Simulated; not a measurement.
**BaTlO3 (Pm-3m): charge-density difference against the sublattices, by script**

Aim: a charge-density difference against the sublattices, for BaTlO3 (Pm-3m), run from a script.

Computed with the Python package of the program. Level of theory: DFT LDA, plane waves, PAW.

## (1) The system

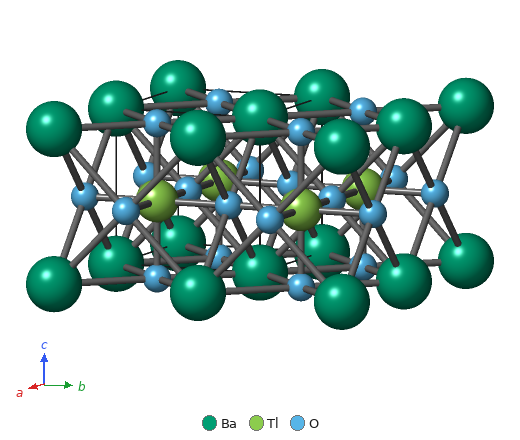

The starting structure, viewed slightly off an axis; barium teal, thallium green, oxygen blue. 2×2×1 cells are drawn. Atoms on cell faces are repeated.

No structure file is read: the coordinates are typed or built in the script.

## (2) The script

batlo3_drho.py reads:

```python
from dataclasses import dataclass

import dft
import numpy as np


@dataclass(frozen=True)
class Settings:
    xc: str = "lda"
    smearing: str = "cold"
    sigma: float = 0.15
    cutoff_ev: int = 460
    kgrid: tuple[int, ...] = (5, 5, 5)


settings = Settings()

VECTORS = np.array([
    [4.350242, 0.0, 0.0],
    [0.0, 4.350242, 0.0],
    [0.0, 0.0, 4.350242],
])
SITES = [
    ("Ba", (0.0, 0.0, 0.0)),
    ("Tl", (0.5, 0.5, 0.5)),
    ("O", (0.5, 0.5, 0.0)),
    ("O", (0.5, 0.0, 0.5)),
    ("O", (0.0, 0.5, 0.5)),
]


def make_crystal(cell):
    crystal = dft.Crystal(lattice=dft.Lattice.of(cell))
    for symbol, position in SITES:
        crystal = crystal.atom(symbol, position)
    return crystal

def solve(crystal):
    return (
        crystal.calculation()
        .functional(settings.xc)
        .occupations(settings.smearing, width=settings.sigma)
        .basis(settings.cutoff_ev, grid_basis="typed")
        .kpoints(*settings.kgrid)
        .density()
        .run(threads=1)
    )


whole = solve(make_crystal(VECTORS))
difference = whole.density().channels[0].density_e_per_ang3.copy()
binding = whole.report["free_energy_ev"]
for element in ["Ba", "Tl", "O"]:
    part = dft.Crystal(lattice=dft.Lattice.of(VECTORS))
    for symbol, position in SITES:
        if symbol == element:
            part = part.atom(symbol, position)
    alone = solve(part)
    difference -= alone.density().channels[0].density_e_per_ang3
    binding -= alone.report["free_energy_ev"]
    print(f"{element} sublattice: {alone.report['n_electrons']:g} electrons, {alone.report['n_iterations']} iterations")

voxel = abs(np.linalg.det(VECTORS)) / difference.size
print(f"energy of the crystal less its unpolarised sublattices: {binding / len(SITES):.4f} eV/atom")
print(f"net charge of the difference {difference.sum() * voxel:.5f} e, charge rearranged {0.5 * np.abs(difference).sum() * voxel:.3f} e")
print(f"extremes {difference.min():.4f} and {difference.max():.4f} e/A^3")
for (symbol, position) in SITES:
    index = tuple(int(round(p * n)) % n for p, n in zip(position, difference.shape))
    print(f"  change of the pseudo-density at the grid point nearest {symbol}: {difference[index]:+.4f} e/A^3")
profile = difference.mean(axis=(0, 1))
print("planar mean along the third vector:", np.round(profile[:: max(len(profile) // 12, 1)], 4))
```

## (3) The calls as engine input

The package turns the script's settings into the engine's input (first run):

```yaml
crystal:
  lattice:
    - [4.350242, 0.0, 0.0]
    - [0.0, 4.350242, 0.0]
    - [0.0, 0.0, 4.350242]
  atoms:
    - { symbol: Ba, position: [0.0, 0.0, 0.0] }
    - { symbol: Tl, position: [0.5, 0.5, 0.5] }
    - { symbol: O, position: [0.5, 0.5, 0.0] }
    - { symbol: O, position: [0.5, 0.0, 0.5] }
    - { symbol: O, position: [0.0, 0.5, 0.5] }
basis:
  ecutwfc: 460.0
  fft_grid_basis: typed
kpoints:
  mp_grid:
    grid: [5, 5, 5]
hamiltonian:
  xc: lda
scf:
  occupations:
    method: cold
    width: 0.15
output:
  write_density: true
```

## (4) Launch

Launch:

```
python batlo3_drho.py
```

What it wrote:

```text
Ba sublattice: 10 electrons, 5 iterations
Tl sublattice: 13 electrons, 5 iterations
O sublattice: 18 electrons, 7 iterations
energy of the crystal less its unpolarised sublattices: -4.5509 eV/atom
net charge of the difference -0.00000 e, charge rearranged 1.386 e
extremes -0.3447 and 0.3359 e/A^3
  change of the pseudo-density at the grid point nearest Ba: -0.0140 e/A^3
  change of the pseudo-density at the grid point nearest Tl: +0.2997 e/A^3
  change of the pseudo-density at the grid point nearest O: +0.0040 e/A^3
  change of the pseudo-density at the grid point nearest O: +0.0040 e/A^3
  change of the pseudo-density at the grid point nearest O: +0.0040 e/A^3
planar mean along the third vector: [ 0.0214  0.0065 -0.0021 -0.0094 -0.0147 -0.0135  0.0003  0.0169  0.0106
  0.0169  0.0003 -0.0135 -0.0147 -0.0094 -0.0021  0.0065]
```

It took 3.5 s on 1 thread of Arm Neoverse V2, shared host; peak memory 0.39 GiB.

## (5) What changed from run to run

The engine's inputs for the other runs:

Run 2, against run 1:

```diff
@@ -8,4 +7,0 @@
-    - { symbol: Tl, position: [0.5, 0.5, 0.5] }
-    - { symbol: O, position: [0.5, 0.5, 0.0] }
-    - { symbol: O, position: [0.5, 0.0, 0.5] }
-    - { symbol: O, position: [0.0, 0.5, 0.5] }
```

Run 3, against run 1:

```diff
@@ -7 +6,0 @@
-    - { symbol: Ba, position: [0.0, 0.0, 0.0] }
@@ -9,3 +7,0 @@
-    - { symbol: O, position: [0.5, 0.5, 0.0] }
-    - { symbol: O, position: [0.5, 0.0, 0.5] }
-    - { symbol: O, position: [0.0, 0.5, 0.5] }
```

Run 4, against run 1:

```diff
@@ -7,2 +6,0 @@
-    - { symbol: Ba, position: [0.0, 0.0, 0.0] }
-    - { symbol: Tl, position: [0.5, 0.5, 0.5] }
```

## (6) What the script built

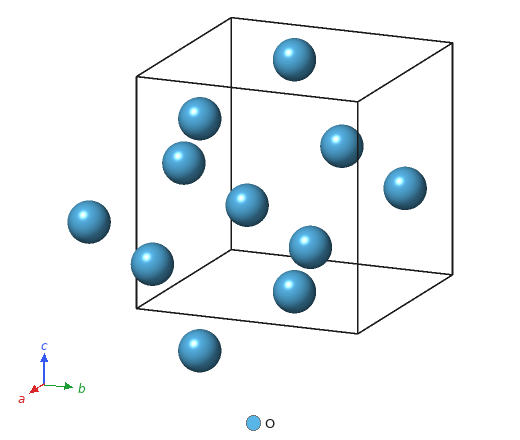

The cell of run 4 as the script built it (3 atoms; oxygen blue).

## (7) Run by run

One row for each of the 4 runs:

```
run            system  energy (eV/atom)  volume (Å³/atom)  SCF cycles  CPU time (s)
  1  BaTlO3 (5 atoms)        -3718.2269             16.47           8           1.3
  2       Ba (1 atom)        -5779.0492             82.33           5          0.41
  3       Tl (1 atom)       -11145.1855             82.33           5          0.39
  4       O (3 atoms)         -548.0484             27.44           7          0.52
```

Energies are free energies F = E - TS of the smeared occupations. Totals carry meaning only in balanced differences at one level of theory.

## (8) Outcome

| quantity | value |
| --- | --- |
| crystal less its sublattices | -4.5509 eV/atom |
| runs compared | 4 |

What this shows: All 4 runs converged (5 to 8 cycles). Reading the output:
- A cell with an odd number of electrons is run without spin, so a magnetic state may lie lower.
- Spin-orbit coupling, which matters for elements this heavy, is left out.
- Grid values close to the nuclei reflect the PAW or pseudopotential construction, not the all-electron fields.
- The structure comes from a database of computed cells and needn't be a stable or known phase.
- Charge moved counts every rearrangement, bonding and polarisation too, and is no transfer between atoms; the bare sublattices are artificial references.
